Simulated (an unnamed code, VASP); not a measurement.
## InP: VASP beside the unnamed code

Aim: how closely do two programs agree when they are given the same cell, functional and k mesh? The cell is a member of a volume series, scaled by 0.985 from a relaxed one, so a pressure remains.

Calculated with the unnamed code; plane waves, with VASP 6.6.1 beside it; single point at HSE06.

## 1. The structure

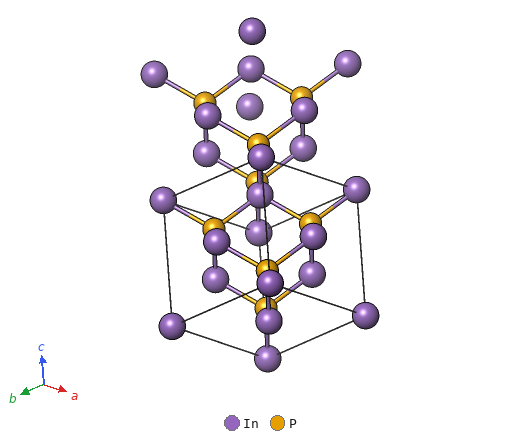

The starting structure, seen from a free direction (indium purple, phosphorus orange). 1×1×2 cells are drawn. This picture shows the conventional cell, with its axes. Bonds to atoms that aren't drawn are left out. Some periodic images of atoms are drawn too.

## 2. The unnamed code: single point, HSE06

The unnamed code runs on its default PAW (the set named soft_2) files.

A single point gives forces, pressure and levels at one fixed geometry, so differences don't come from the geometry; what else differs is listed under the comparison.

Input file input.yaml:

```yaml
crystal:
  lattice:
    - [0.0, 2.93806734, 2.93806734]
    - [2.93806734, 0.0, 2.93806734]
    - [2.93806734, 2.93806734, 0.0]
  atoms:
    - { symbol: In, position: [0.0, 0.0, 0.0] }
    - { symbol: P, position: [0.75, 0.75, 0.75] }
hamiltonian:
  xc: { exchange: pbe, correlation: pbe, exx: { coeff: 0.25, omega: 0.2 } }
  pseudopotentials: { kind: paw }
kpoints:
  mp_grid: { grid: [4, 4, 4] }
scf:
  occupations: { method: gaussian, width: 0.03 }
  n_extra_bands: 4
output:
  forces: true
  stress: true
  eigenvalues: true
```

Launch:

```console
$ dft run input.yaml --threads 4 --pin off --max-ram 9216MiB --backend cpu --events-out ev --progress --plain --runs-dir out
```

Numbers of over 12 decimals in the logs are rounded to 6 here.

The log of the run:

```text
Warning: output.stress: scf.convergence.dr2_threshold = 1e-7 eV (the SCF's general default) is looser than the 2e-10 eV advised for a printed stress (1e-10 eV for each atom of the cell: 2). What an SCF threshold leaves in a stress goes as its square root, and in the free energy as the threshold itself, and one threshold admits the most on a small cell: [figures from the program's tests cut] Set scf.convergence.dr2_threshold to 2e-10 eV or tighter. The threshold is an SCF's pass mark: one that does not reach it within its budget of iterations ends unconverged, or closes short of it on a stop that the run arms, and scf.convergence.dr2_threshold's page says what that costs each kind of run
Warning: output.stress: scf.exx.energy_threshold = 1e-6 eV is looser than the 2e-8 eV advised for a stress under a hybrid functional (1e-8 eV for each atom of the cell: 2). Every SCF of the exchange loop can meet its threshold on dr2 while the loop round them stops early: no threshold on dr2 bounds what that leaves in the stress. Set scf.exx.energy_threshold to 2e-8 eV or tighter. The threshold is the loop's pass mark: a loop that does not reach it within its budget of cycles ends unconverged, and scf.exx.energy_threshold's page has the law
scf.n_extra_bands = 4 over 9 filled bands (N_el = 18.0): the run solves 13 bands
Engine: dft, aarch64-unknown-linux-gnu
Pseudopotentials: kind: paw
Pseudopotential: In, paw, valence charge 13, recommended cutoff 420 eV (normal), In.paw
Pseudopotential: P, paw, valence charge 5, recommended cutoff 420 eV (normal), P.paw
Functional definition: unnamed
  parameter a_1 = 0.25
  parameter omega_1 = 0.2/angstrom
  exchange = pbe_x + (-a_1)*pbe_x_sr(omega_1) + a_1*exact_x_sr(omega_1)
  correlation = pbe_c
Crystal: 2 atoms, lattice volume = 50.724 Å³
Basis set: ecut = 420 eV, 965 PW (Γ), exchange–correlation on 60×60×60 points (8 copies of the dense FFT grid, shifted against one another)
Bands: 13, of which v1, the nominal top of the filled ones, is band 9 counted from 1 (8 counted from 0)
Symmetry: 24 space group operations
Space group: F-43m (ITA 216), of the structure as read, at distance tolerance 3.7e-5 Å
k-points: 8 of 64 (time reversal used)
Non-local potential: In, projectors of the file, l = 0: 2, l = 1: 2, l = 2: 2, l = 3: 2
Non-local potential: P, projectors of the file, l = 0: 2, l = 1: 2, l = 2: 2
PAW form: soft (Blöchl's): semilocal exchange-correlation on the pseudo side does not see the compensation charge
PAW frozen core: In, regenerated for the run's functional, and the local potential with it (the file was generated under x = pbe(κ = 0.804, μ = 0.219515), c = pbe(β = 0.066725))
PAW frozen core: P, regenerated for the run's functional, and the local potential with it (the file was generated under x = pbe(κ = 0.804, μ = 0.219515), c = pbe(β = 0.066725))
PAW one-centre angular grid: In, 590 points (default); XC on 64 Gauss nodes
PAW one-centre angular grid: P, 110 points (default); XC on 64 Gauss nodes
Initial density: superposition of atomic densities (neutral atoms: chi_scale 0, normalization atom), corrected by the library's trained network
Initial wavefunctions: pseudopotential atomic-orbital guess
Functional: x = pbe(κ = 0.804, μ = 0.219515), c = pbe(β = 0.066725), warm-up for x = pbe(κ = 0.804, μ = 0.219515) + 0.25 (exact − pbe) at short range (hse, ω = 0.2 Å⁻¹), c = pbe(β = 0.066725)
SCF iter   1: F=—  HF=-6353.879072 eV  |F-HF|=—  |Δ(HF+E_count)|=         —  Δρ=1.33e-3  dr2=8.53e-4  ethr=1.77e-3  ⟨swp⟩=7.2  Hψ=482  notcnv=0
preconditioner: auto → none  [insulator: Δε(μ)=0.659 eV  Ē_g=14.689 eV  σ=0.030 eV  W_gap=1.00  n_scr=14 (ndim 8)  ℏωp=22.1 eV  f_vac=0.021  D(μ)=0.00/eV (n_scr^D=0)]
iter 2 solved again at ethr=3.97e-7 eV; its pass at ethr=4.74e-6 eV (dr2=7.15e-5 eV) is discarded
SCF iter   2: F=—  HF=-6353.879159 eV  |F-HF|=—  |Δ(HF+E_count)|=   8.68e-5  Δρ=3.36e-4  dr2=7.21e-5  ethr=3.97e-7  ⟨swp⟩=2.9  Hψ=535  notcnv=0
SCF iter   3: F=-6353.879186 eV  HF=-6353.879170 eV  |F-HF|=1.60e-5  |Δ(HF+E_count)|=   1.09e-5  Δρ=1.90e-4  dr2=1.09e-5  ethr=3.97e-7  ⟨swp⟩=3.0  Hψ=185  notcnv=0
SCF 1 stopped early in 3 iterations: F = -6353.879186 eV  dr2 = 1.09e-5
  greatest PAW one-centre occupation: 0.981 electrons in one spin orbital (limit 2), on the In atom at site 0 (counted from 0), in its partial waves of l = 2
Initial density: handed on by an earlier stage of this run
Initial wavefunctions: those handed on with the density
Functional: x = pbe(κ = 0.804, μ = 0.219515) + 0.25 (exact − pbe) at short range (hse, ω = 0.2 Å⁻¹), c = pbe(β = 0.066725)
Exchange kernel: α = 0.2500, screened, ω = 0.2000 Å⁻¹, Wigner–Seitz truncation, v(0) = 1109.2119 eV·Å³, q-mesh 4×4×4, nearest image of the exchange supercell L = 16.62 Å, pair-density grid 18×18×18, without the augmentation charges, whose exchange is taken in its separable form by FFT convolution over the k-point mesh (sized by the pseudopotential files, 24×24×24 at the most), smooth part of the exact exchange by density-matrix convolution
Frozen-core exchange: fock
SCF iter   1: F=—  HF=-6358.419634 eV  |F-HF|=—  |Δ(HF+E_count)|=         —  Δρ=5.42e-3  dr2=8.96e-3  ethr=6.07e-7  ⟨swp⟩=7.9  Hψ=585  notcnv=0
preconditioner: auto → none  [insulator: Δε(μ)=1.449 eV  Ē_g=16.761 eV  σ=0.030 eV  W_gap=1.00  n_scr=14 (ndim 8)  ℏωp=22.1 eV  f_vac=0.019  D(μ)=0.00/eV (n_scr^D=0)]
SCF iter   2: F=—  HF=-6358.417513 eV  |F-HF|=—  |Δ(HF+E_count)|=   2.12e-3  Δρ=1.71e-3  dr2=1.54e-3  ethr=6.07e-7  ⟨swp⟩=4.0  Hψ=349  notcnv=0
SCF iter   3: F=—  HF=-6358.422597 eV  |F-HF|=—  |Δ(HF+E_count)|=   5.08e-3  Δρ=1.18e-3  dr2=4.07e-4  ethr=6.07e-7  ⟨swp⟩=4.9  Hψ=374  notcnv=0
SCF iter   4: F=—  HF=-6358.422512 eV  |F-HF|=—  |Δ(HF+E_count)|=   8.48e-5  Δρ=1.76e-4  dr2=1.74e-5  ethr=6.07e-7  ⟨swp⟩=3.0  Hψ=218  notcnv=0
SCF iter   5: F=-6358.422573 eV  HF=-6358.422574 eV  |F-HF|=8.12e-7  |Δ(HF+E_count)|=   6.18e-5  Δρ=1.01e-4  dr2=2.92e-6  ethr=5.84e-8  ⟨swp⟩=4.0  Hψ=244  notcnv=0
SCF 2 stopped early in 5 iterations: F = -6358.422573 eV  dr2 = 2.92e-6
  greatest PAW one-centre occupation: 0.983 electrons in one spin orbital (limit 2), on the In atom at site 0 (counted from 0), in its partial waves of l = 2
hybrid outer 1: dexx = +5.730e-3 eV, tail = 1.27e-5 eV
Exchange kernel: α = 0.2500, screened, ω = 0.2000 Å⁻¹, Wigner–Seitz truncation, v(0) = 1109.2119 eV·Å³, q-mesh 4×4×4, nearest image of the exchange supercell L = 16.62 Å, pair-density grid 18×18×18, without the augmentation charges, whose exchange is taken in its separable form by FFT convolution over the k-point mesh (sized by the pseudopotential files, 24×24×24 at the most), smooth part of the exact exchange by density-matrix convolution
Frozen-core exchange: fock
SCF iter   1: F=—  HF=-6358.422460 eV  |F-HF|=—  |Δ(HF+E_count)|=         —  Δρ=3.66e-5  dr2=4.21e-7  ethr=3.52e-7  ⟨swp⟩=4.8  Hψ=266  notcnv=0
preconditioner: auto → none  [insulator: Δε(μ)=1.508 eV  Ē_g=16.727 eV  σ=0.030 eV  W_gap=1.00  n_scr=14 (ndim 8)  ℏωp=22.1 eV  f_vac=0.019  D(μ)=0.00/eV (n_scr^D=0)]
SCF iter   2: F=—  HF=-6358.422460 eV  |F-HF|=—  |Δ(HF+E_count)|=   1.60e-7  Δρ=1.16e-5  dr2=6.03e-8  ethr=2.12e-9  ⟨swp⟩=4.0  Hψ=302  notcnv=0
SCF iter   3: F=—  HF=-6358.422460 eV  |F-HF|=—  |Δ(HF+E_count)|=   1.75e-7  Δρ=8.08e-6  dr2=2.69e-8  ethr=1.66e-10  ⟨swp⟩=4.0  Hψ=319  notcnv=0
SCF iter   4: F=-6358.422460 eV  HF=-6358.422460 eV  |F-HF|=4.10e-10  |Δ(HF+E_count)|=   9.48e-9  Δρ=1.34e-6  dr2=8.36e-10  ethr=1.36e-10  ⟨swp⟩=2.5  Hψ=189  notcnv=0
SCF 3 converged in 4 iterations: F = -6358.422460 eV  dr2 = 8.36e-10
  Residual-converged pass: ⟨swp⟩=3.2  Hψ=250  notcnv=0  max |occ|·‖R‖ = 2.2e-6 eV (tolerance 2.4e-6 eV)  dr2=8.27e-10  dr2_onsite=2.81e-10  max |Δocc| = 4.9e-282
hybrid outer 2: dexx = +1.844e-7 eV, tail = 3.65e-9 eV, Δε = 1.02e-3 eV (about 2.67e-5 eV left of the loop's levels)
hybrid SCF converged: 2 outer / 9 inner (+3 warm-up), last move |dexx| = 1.84e-7 eV, tail = 3.65e-9 eV
Stability not checked: this state was not tested for a lower state beside it, because the functional holds exact exchange (a hybrid, or Hartree-Fock), whose exchange loop this test does not read (fock_operator; see scf.lower_state_search)
Free energy (F): -6358.422460 eV
Frozen-core exchange: fock
Harris-Foulkes:  -6358.422460 eV  (|F-HF|=4.10e-10)
Internal energy: -6358.422460 eV  (E = F + TS)
E sigma→0 (E₀):  -6358.422460 eV
Fermi energy:    7.243026 eV
--- Per-component energies (eV) ---
  E_band       = -81.942606
  E_kinetic    = 313.904347
  E_local      = -1404.295609  (includes V_loc(G=0)·N_el)
  E_nonlocal   = 401.262899
  E_hartree    = 555.438845
  E_xc         = -220.449337
  E_vxc        = -128.178137  (∫ρ·V_xc dr)
  E_exx        = -40.773120  (= α·E_x^exact, valence–valence)
  E_paw        = -4746.383494  (= ΣΔE_a)
  E_vpaw       = -293.967871  (= ΣTr[D̂ρ^β])
  E_aug_tail   = 0.000030  (compensation charges beyond the density's cutoff)
  E_ewald      = -1217.564208
  E_core_change = 0.437182  (= ΣΔE_core)
  E_smearing   = -0.000000  (= −TS)
  E_closure    = 0.000006  (closes the sum)
  Σ components = -6358.422460   (vs F -6358.422460, Δ=0.00e0)
--- Forces (eV/Å), atoms counted from 1 ---
  atom   1  In    -0.00000000     0.00000000    -0.00000000
  atom   2  P      0.00000000    -0.00000000     0.00000000
  max |Σ_I F_I| component: 1.48e-16 eV/Å
--- Stress (GPa, compression-positive) ---
        1.111335      -0.000000      -0.000000
        0.000000       1.111335       0.000000
       -0.000000       0.000000       1.111335
  P = ⅓ Tr σ = 1.1113 GPa (11.113 kbar)
--- Band table (eV; the first three rows and the last of 8) ---
  k-point 0: bands = [... 5 lower, -6.1823, 6.4887, 6.4887, 6.4887, 7.9967, 11.4213, 11.4213, 11.4213]
  k-point 1: bands = [... 5 lower, -5.4562, 2.8261, 5.8929, 5.8929, 9.0835, 12.1652, 12.1652, 12.7354]
  k-point 2: bands = [... 5 lower, -4.3341, 0.2851, 5.4387, 5.4387, 8.7638, 12.1565, 12.1565, 14.5342]
  k-point 7: bands = [... 5 lower, -3.5486, 0.4603, 3.3005, 3.3765, 11.5506, 11.8841, 12.9912, 13.5408]
```

It took 5.6 s on 4 threads of Arm Neoverse V1, shared host; peak memory 0.65 GiB; 18 s of CPU time.

The column dr2 measures how far the density is from self-consistency, as an energy; F and HF (Harris–Foulkes) agree once it is small.

The run ends at a pressure of 1.11 GPa.

## 3. VASP: single point, HSE06

The same cell, functional, mesh and smearing now go to VASP, with its own data sets and cutoff.

Lines of VASP's logs that name or quote its potential files are left out.

The input asks for a relaxation, which ended at its first step since no free force or stress exceeded the threshold; so it serves as a single point.

Input file INCAR:

```
SYSTEM = InP
PREC = Accurate
ENCUT = 450
EDIFF = 1E-06
NELM = 100
ISMEAR = 0
SIGMA = 0.03
LREAL = .FALSE.
ALGO = Normal
LHFCALC = .TRUE.
AEXX = 0.25
GGA = PE
HFSCREEN = 0.2
LASPH = .TRUE.
NBANDS = 15
PRECFOCK = Fast
LORBIT = 11
LWAVE = .FALSE.
LCHARG = .FALSE.
KPAR = 8
IBRION = 2
NSW = 30
ISIF = 4
EDIFFG = -0.01
```

Input file POSCAR:

```
InP
1.0
    0.0000000000      2.9380673406      2.9380673406
    2.9380673406      0.0000000000      2.9380673406
    2.9380673406      2.9380673406      0.0000000000
In P
1 1
Direct
    0.0000000000      0.0000000000      0.0000000000
    0.7500000000      0.7500000000      0.7500000000
```

Input file KPOINTS:

```
Automatic mesh
0
Gamma
4 4 4
0 0 0
```

Potentials, in the order of the species: In_d and P (PBE family, release 64).

Launch:

```console
$ mpirun -np 8 vasp_std
```

The log of the run:

```text
[banner, memory and clock lines left out]
running    8 mpi-ranks, on    1 nodes
 distrk:  each k-point on    1 cores,    8 groups
 distr:  one band on    1 cores,    1 groups

 POSCAR found type information on POSCAR InP
 POSCAR found :  2 types and       2 ions
|                                                                             |
|           W    W    AA    RRRRR   N    N  II  N    N   GGGG   !!!           |
|           W    W   A  A   R    R  NN   N  II  NN   N  G    G  !!!           |
|           W    W  A    A  R    R  N N  N  II  N N  N  G       !!!           |
|           W WW W  AAAAAA  RRRRR   N  N N  II  N  N N  G  GGG   !            |
|           WW  WW  A    A  R   R   N   NN  II  N   NN  G    G                |
|           W    W  A    A  R    R  N    N  II  N    N   GGGG   !!!           |
|                                                                             |
|     For optimal performance we recommend to set                             |
|       NCORE = 2 up to number-of-cores-per-socket                            |
|     NCORE specifies how many cores store one orbital (NPAR=cpu/NCORE).      |
|     This setting can greatly improve the performance of VASP for DFT.       |
|     The default, NCORE=1 might be grossly inefficient on modern             |
|     multi-core architectures or massively parallel machines. Do your        |
|     Unfortunately you need to use the default for GW and RPA                |
|     calculations (for HF NCORE is supported but not extensively tested      |
|     yet).                                                                   |
|                                                                             |

 LDA part: xc-table for (Slater+PW92), standard interpolation
 found WAVECAR, reading the header
 POSCAR, INCAR and KPOINTS ok, starting setup
 FFT: planning ... GRIDC
 FFT: planning ... GRID_SOFT
 FFT: planning ... GRID
 reading WAVECAR
 the WAVECAR file was read successfully
 initial charge from wavefunction
 entering main loop
       N       E                     dE             d eps       ncg     rms          rms(c)
DAV:   1    -0.992623813194E+01   -0.99262E+01   -0.50418E-01   320   0.114E+01    0.331E+00
DAV:   2    -0.993173427671E+01   -0.54961E-02   -0.54749E-02   307   0.211E+00    0.387E+00
DAV:   3    -0.992959243643E+01    0.21418E-02   -0.53898E-03   343   0.909E-01    0.288E+00
DAV:   4    -0.992921975273E+01    0.37268E-03   -0.95079E-04   312   0.358E-01    0.181E+00
DAV:   5    -0.992917868774E+01    0.41065E-04   -0.17719E-04   326   0.157E-01    0.112E+00
DAV:   6    -0.992916336376E+01    0.15324E-04   -0.19336E-05   289   0.649E-02    0.675E-01
DAV:   7    -0.992915766552E+01    0.56982E-05   -0.50270E-06   254   0.281E-02    0.407E-01
DAV:   8    -0.992915566414E+01    0.20014E-05   -0.16973E-06   282   0.119E-02    0.245E-01
DAV:   9    -0.992915593791E+01   -0.27377E-06   -0.55690E-07   176   0.616E-03
   1 F= -.99291559E+01 E0= -.99291559E+01  d E =-.992916E+01
 curvature:   0.00 expect dE= 0.000E+00 dE for cont linesearch  0.000E+00
 trial: gam= 0.00000 g(F)=  0.142E-41 g(S)=  0.883E-34 ort = 0.000E+00 (trialstep = 0.100E+01)
 search vector abs. value=  0.100E-09
 reached required accuracy - stopping structural energy minimisation
```

Parts of OUTCAR (step 3):

```text
ion  position               nearest neighbor table
   1  0.000  0.000  0.000-   2 2.54   2 2.54   2 2.54   2 2.54
   2  0.750  0.750  0.750-   1 2.54   1 2.54   1 2.54   1 2.54

  LATTYP: Found a face centered cubic cell.
 ALAT       =     5.8761346812

 Subroutine GETGRP returns: Found 24 space group operations
 (whereof 24 operations were pure point group operations)

The static configuration has the point symmetry T_d .

 Found      8 irreducible k-points:

   k-points           NKPTS =      8   k-points in BZ     NKDIM =     64   number of bands    NBANDS=     15

   dimension x,y,z NGX =    30 NGY =   30 NGZ =   30
   dimension x,y,z NGXF=    60 NGYF=   60 NGZF=   60

   ENCUT  =  450.0 eV  33.07 Ry    5.75 a.u.   7.19  7.19  7.19*2*pi/ulx,y,z

   NELECT =      18.0000    total number of electrons

 k-points in reciprocal lattice and weights: Automatic mesh
   0.00000000  0.00000000  0.00000000       0.016
   0.25000000  0.00000000  0.00000000       0.125
   0.50000000  0.00000000  0.00000000       0.062
   0.25000000  0.25000000  0.00000000       0.094
   0.50000000  0.25000000  0.00000000       0.375
  -0.25000000  0.25000000  0.00000000       0.188
   0.50000000  0.50000000  0.00000000       0.047
  -0.25000000  0.50000000  0.25000000       0.094

  exchange ACFDT corr.  =         0.00000000  see jH, gK, PRB 81, 115126

 average (electrostatic) potential at core
       1 -89.5199       2 -79.2007

 E-fermi :   4.8451

 k-point     1 :       0.0000    0.0000    0.0000
  band No.  band energies     occupation
    ...
      5     -11.0474      2.00000
      6      -7.9851      2.00000
      7       4.6898      2.00000
      8       4.6898      2.00000
      9       4.6898      2.00000
     10       6.1952      0.00000
     11       9.6265      0.00000
     12       9.6265      0.00000
     13       9.6265      0.00000
     14      14.2661      0.00000
    ...

 k-point     2 :       0.2500    0.0000    0.0000
  band No.  band energies     occupation
    ...
      5     -11.0451      2.00000
      6      -7.2581      2.00000
      7       1.0272      2.00000
      8       4.0945      2.00000
      9       4.0945      2.00000
     10       7.2843      0.00000
     11      10.3711      0.00000
     12      10.3711      0.00000
     13      10.9398      0.00000
     14      14.2600      0.00000
    ...

 k-point     3 :       0.5000    0.0000    0.0000
  band No.  band energies     occupation
    ...
      5     -11.0353      2.00000
      6      -6.1360      2.00000
      7      -1.5129      2.00000
      8       3.6409      2.00000
      9       3.6409      2.00000
     10       6.9643      0.00000
     11      10.3618      0.00000
     12      10.3618      0.00000
     13      12.7373      0.00000
     14      15.2648      0.00000
    ...

  Total        0.3133782      0.3133782      0.3133782     -0.0000000     -0.0000000     -0.0000000
  in kB        9.8983814      9.8983814      9.8983814     -0.0000000     -0.0000000     -0.0000000
  external PRESSURE =       9.8983814 kB  Pullay stress =       0.0000000 kB

  energy-cutoff  :      450.00
  volume of cell :       50.72
      direct lattice vectors                 reciprocal lattice vectors
     0.000000000  2.938067341  2.938067341    -0.170179898  0.170179898  0.170179898
     2.938067341  0.000000000  2.938067341     0.170179898 -0.170179898  0.170179898
     2.938067341  2.938067341  0.000000000     0.170179898  0.170179898 -0.170179898

 POSITION                                       TOTAL-FORCE (eV/Angst)
 -----------------------------------------------------------------------------------
      0.00000      0.00000      0.00000        -0.000000     -0.000000     -0.000000
      4.40710      4.40710      4.40710         0.000000      0.000000      0.000000
 -----------------------------------------------------------------------------------
    total drift:                               -0.000111     -0.000091     -0.000057

  FREE ENERGIE OF THE ION-ELECTRON SYSTEM (eV)
  ---------------------------------------------------
  free  energy   TOTEN  =        -9.9291559379 eV

  energy  without entropy=       -9.9291559379  energy(sigma->0) =       -9.92915594

 reached required accuracy - stopping structural energy minimisation

 total charge
# of ion       s       p       d       tot
------------------------------------------
    1        0.830   0.783   9.917  11.530
    2        1.012   1.529   0.000   2.542
--------------------------------------------------
tot          1.842   2.313   9.917  14.072

[... 3 further parts left out ...]
```

## 4. Side by side

Known differences besides the PAW data sets themselves: exact exchange at q = 0 is treated differently, which shows on coarse meshes; VASP keeps PBE cores, the unnamed code makes them for the functional; the cutoff is 420 eV in the unnamed code and 450 eV in VASP; VASP takes a coarser grid for exact exchange (PRECFOCK = Fast). Total energies have different zeros and are not compared.

Both answers:

| quantity | unnamed code | VASP | difference |
| --- | --- | --- | --- |
| pressure (GPa) | 1.11 | 0.99 | +0.12 |
| gap on the k mesh (eV) | 1.508 | 1.505 | +0.003 |

The unnamed code's pressure holds a Pulay correction of 0.04 GPa; VASP's holds none.

## 5. Results

```yaml
difference_in_gap_on_the_k_mesh_single_point_hse06_volume_scaled_by_0p985: 0.0026 eV
```

The difference in gap on the k mesh is 0.0026 eV (single point, HSE06), within the 0.08 eV picked in this series as the mark of a large difference. How closely two codes agree says nothing of how well the functional describes the real material.

[Lines on the potential files, build, host, timing and source positions are cut from VASP's logs without a mark.]

[Logs are printed without paths, hosts, clocks, repeated set-up lines and the standing remarks that a program may print on its own settings, such as how far it seeks lower states.]

[Hosts, paths, dates, database ids (printed as entryN), source tags and the programs' standing remarks are cut or masked in the printed files.]
